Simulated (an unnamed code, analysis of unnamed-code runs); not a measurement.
# SiO2 (P3_121): V_O (F centre), q = 0, part 2 of 2

One charge state (0) of a vacancy in SiO2 (P3_121), run in a cell of 54 host atoms with 1 O taken out.

unnamed code; plane-wave PAW DFT, PBE; relaxation and single points of a defect supercell.

So far. Step 2 (Relaxing the atoms, PBE): Among the atoms that came to bonding distance: Si35–Si29 2.47 Å (from 3.12).

## 3. Single point on the relaxed structure

Level of this step: plane-wave PAW DFT, PBE; single point of a neutral defect supercell on the structure relaxed with PBE (unnamed code).

This run also reports how far each state near the gap is spread.

Input file q0.point/input.yaml:

```yaml
crystal:
  checkpoint: "../q0.relax_smeared.run"
  host: checkpoint
basis:
  ecutwfc: 420
  xc_grid: 2
hamiltonian:
  xc: pbe
kpoints:
  mp_grid: { grid: [1, 1, 1] }
scf:
  occupations: { method: fermi_dirac, width: 0.01 }
  max_iter: 100
output:
  forces: true
  eigenvalues: true
  charged_corrections:
    epsilon: [2.43, 2.43, 2.45]
    static_epsilon: [4.56, 4.56, 4.79]
    defect_position: [0.480362, 0.373394, 0.559606]
  eigenstates: { localisation: true }
  populations: true
  band_densities: [{ bands: [v1, v1] }, { bands: [c1, c1] }]
  write_density: true
  write_potential: true
  volumetric_format: npy
checkpoint:
  read: "../q0.relax_smeared.run"
  write: "../q0.point.run"
  compress: false
  write_wavefunctions: false
  write_every: 100000
```

Command:

```console
dft run input.yaml --threads 4 --pin off --max-ram 7536MiB --backend cpu --events-out ev --progress --plain --runs-dir out
```

Numbers of over 12 decimals in the logs are rounded to 6 here.

Log:

```text
[...]
crystal.checkpoint: the structure is that of <dir>, a `relax` run, at its step 8: its result, under pbe at a charge of 0 e; 53 atoms read, 0 with a starting moment; crystal.structure_sha256 for this input is
[...]
Crystal: 53 atoms, lattice volume = 721.734 Å³
Basis set: ecut = 420 eV, 14155 PW (Γ), exchange–correlation on 120×120×150 points (8 copies of the dense FFT grid, shifted against one another)
Bands: 194, of which v1, the nominal top of the filled ones, is band 141 counted from 1 (140 counted from 0)
Symmetry: 1 space group operations
[...]
k-points: 1
[...]
SCF iter   1: F=—  HF=-31363.151136 eV  |F-HF|=—  |Δ(HF+E_count)|=         —  Δρ=1.03e-6  dr2=4.64e-9  ethr=5.21e-12  ⟨swp⟩=5.0  Hψ=466  notcnv=0
[...]
SCF iter   2: F=-31363.151136 eV  HF=-31363.151136 eV  |F-HF|=1.10e-9  |Δ(HF+E_count)|=   1.12e-9  Δρ=5.04e-7  dr2=1.22e-9  ethr=1.64e-12  ⟨swp⟩=7.0  Hψ=964  notcnv=0
SCF 1 converged in 2 iterations: F = -31363.151136 eV  dr2 = 1.22e-9
[...]
SCF converged after 2 iterations
Free energy (F): -31363.151136 eV
[...]
Internal energy: -31363.151136 eV  (E = F + TS)
E sigma→0 (E₀):  -31363.151136 eV
Fermi energy:    5.023503 eV
[...]
--- Forces (eV/Å), atoms counted from 1 ---
  atom   1  Si    -0.00043865     0.00149255    -0.00180634
  atom   2  Si     0.00227028    -0.00026701     0.00030851
  [... 11 atoms left out ...]
  atom  14  O     -0.00133376    -0.00156584    -0.00233132
  [... 2 atoms left out ...]
  atom  17  O      0.00321434    -0.00142419    -0.00313064
  [... 1 atom left out ...]
  atom  19  O     -0.00351045    -0.00022921    -0.00204615
  [... 1 atom left out ...]
  atom  21  O     -0.00186571    -0.00006069    -0.00019422
  [... 7 atoms left out ...]
  atom  29  Si     0.00338815    -0.00115382    -0.00144903
  [... 5 atoms left out ...]
  atom  35  Si    -0.00111855     0.00287193     0.00295791
  [... 1 atom left out ...]
  atom  37  O     -0.00094403     0.00041938    -0.00200375
  atom  38  O     -0.00289800     0.00156989     0.00187705
  [... 2 atoms left out ...]
  atom  41  O      0.00056361     0.00368145     0.00417581
  [... 7 atoms left out ...]
  atom  49  O     -0.00140577     0.00109217     0.00192182
  [... 4 atoms left out ...]
  max |Σ_I F_I| component: 5.38e-6 eV/Å
--- Band table (eV) ---
[...]
--- Löwdin populations: 53 sites ---
  site symbol       q [e]
     0     Si      2.2071
     1     Si      2.2083
  [... 11 atoms left out ...]
    13      O      6.7904
  [... 2 atoms left out ...]
    16      O      6.7764
  [... 1 atom left out ...]
    18      O      6.7812
  [... 1 atom left out ...]
    20      O      6.7908
  [... 7 atoms left out ...]
    28     Si      2.6176
  [... 5 atoms left out ...]
    34     Si      2.6271
  [... 1 atom left out ...]
    36      O      6.7826
    37      O      6.7824
  [... 2 atoms left out ...]
    40      O      6.7765
  [... 7 atoms left out ...]
    48      O      6.7811
  [... 4 atoms left out ...]
  spilling = 0.013526 (of n_electrons = 282.000000)
--- Band densities, each state counted as filled ---
  window                                       electrons  max residual (eV)  cut levels
  bands: [v1, v1]                               2.000000             2.5e-9           0
  bands: [c1, c1]                               2.000000             1.6e-5           0
```

The job ended after 1 s (4 threads of AMD EPYC 9R45, shared host; peak memory 0.77 GiB).

States next to the filling edge at the first k-point, on the run's own zero (eigenstates.tsv). The participation number counts the atoms that a state is spread over, of 53; bands count from 0.

```
spin  band  energy (eV)  occupation  participation  largest share on  share
both   135        1.732        2.00           23.8               O12   0.08
both   136        1.733        2.00           25.4               O13   0.08
both   137        1.825        2.00           23.9               O47   0.08
both   138        1.898        2.00           24.2               O20   0.08
both   139        1.925        2.00           28.6               O51   0.06
both   140        2.309        2.00            8.9              Si35   0.20
both   141        7.738        0.00           50.0               O12   0.03
both   142        8.547        0.00           10.3              Si29   0.20
both   143        8.758        0.00            7.6              Si35   0.24
both   144        9.015        0.00            8.6              Si29   0.22
both   145        9.527        0.00           40.6               O39   0.05
```

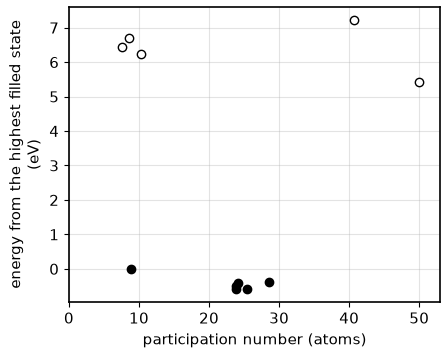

States next to the filling edge at the first k-point: energy against spread. Filled marks are occupied, open marks empty.

Under PBE at the zone centre alone, the highest filled state is spread over 9 of 53 atoms, and the lowest empty one, 5.43 eV above it, is spread over 50 of 53 atoms.

Löwdin populations of the atoms near the centre, and their excess over far atoms of the same element, which can also hold differences between inequivalent host sites (the log counts sites from 0):

```
atom  distance from the centre (Å)  electrons  excess
Si29                          1.25      2.618   0.408
Si35                          1.37      2.627   0.418
 O38                          2.21      6.782  -0.006
 O17                          2.43      6.776  -0.012
 O19                          2.44      6.781  -0.007
 O41                          2.46      6.776  -0.012
 O49                          2.52      6.781  -0.007
 O37                          2.62      6.783  -0.005
```

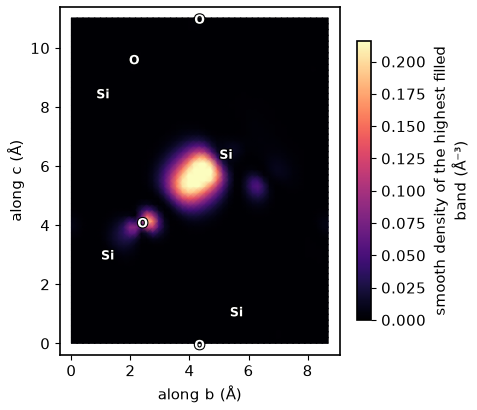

Smooth density of the highest filled band in the bc plane at fractional x = 0.476, through the centre, with atoms of Si and O within 0.45 Å of it.

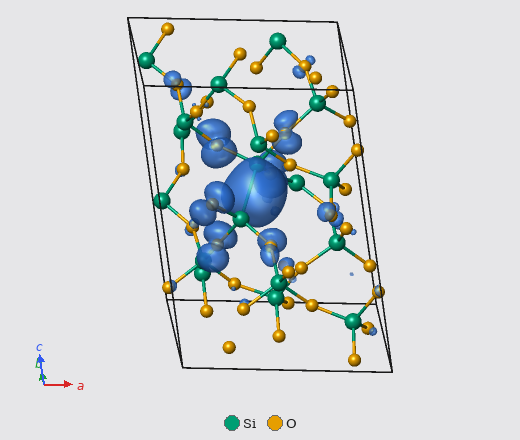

Surface of smooth density of the highest filled band = 0.023 Å⁻³, which holds about 70 % of the integral of its size. Bonds to atoms that aren't drawn are left out.

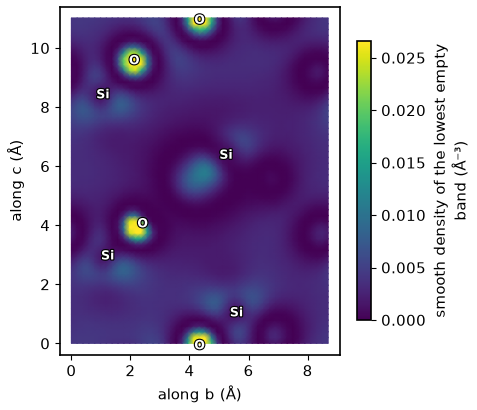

Smooth density of the lowest empty band in the bc plane at fractional x = 0.476, through the centre, with atoms of Si and O within 0.45 Å of it.

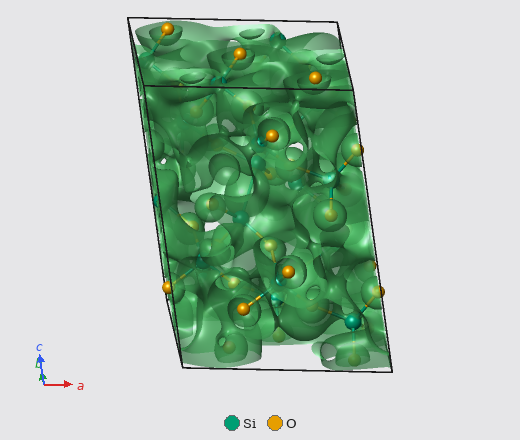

Surface of smooth density of the lowest empty band = 0.0027 Å⁻³, which holds about 70 % of the integral of its size. Bonds to atoms that aren't drawn are left out.

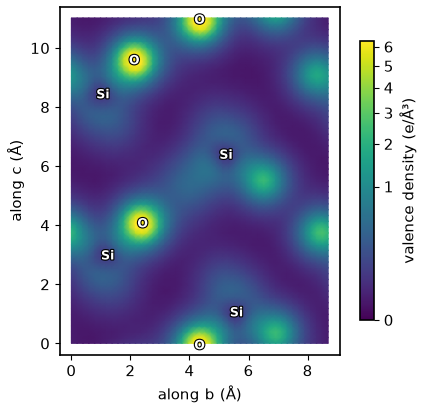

Valence density in the bc plane at fractional x = 0.476, through the centre, with atoms of Si and O within 0.45 Å of it. It is the smooth field of the valence electrons, not physical close to the nuclei. The colour scale is stretched toward low values.

From the caveats of place-levels on the PBE run of this state at the zone centre alone, each cut to its opening words:

- charge 0: its only k-point is the zone centre, where a defect's energies can be off by tenths of an eV or more
- charge 0: its displacements don't fall off away from the defect: farther atoms stand 0.099 Å off the host's places

## 4. Outcome

```
charge                                                                 : 0
total moment                                                           : none, the run has no spin polarisation
energy gained in the first finished relaxation of this state as set up : 2.46 eV, from the randomly displaced start
largest displacement from the ideal sites                              : 0.53 Å
atoms nearest to the centre                                            : Si 1.25, Si 1.37, O 2.21, O 2.43, O 2.44, O 2.46, O 2.52 Å
highest filled state at the first k-point                              : spread over 9 of 53 atoms
lowest empty state at the first k-point                                : 5.43 eV above it, spread over 50 of 53 atoms
```

What this shows: At charge 0 the cell relaxes by 2.46 eV from its start (a figure that depends in part on that start) in its first finished relaxation; after the last one (PBE) atoms stand up to 0.53 Å from the ideal sites; at the first k-point the highest filled state is spread over 9 of 53 atoms and the lowest empty one lies 5.43 eV above it. place-levels (PBE) holds charge 0 at 0 μB. The energy fell by 2.463 eV from the randomly displaced start; against the sites as typed, O38 ends farthest off, by 0.53 Å, once the mean shift is taken out. Limits: sampling at the zone centre alone can move energies of charged and open-shell states by tenths of an eV or more in cells of this size; the images are only 8.7 Å apart; PBE makes the gap too small and tends to spread out bound carriers.

[Logs are printed without paths, hosts, clocks, repeated set-up lines and the standing remarks that a program may print on its own settings, such as how far it seeks lower states.]

[Hosts, paths, dates, database ids (printed as entryN), source tags and the programs' standing remarks are cut or masked in the printed files.]

[A defect's name tells the site on which it was built; relaxed atoms can leave that site.]

[For some hosts the program warned that the k-mesh of the response run may be too coarse for force constants and the static dielectric constant; such warnings are not shown here.]
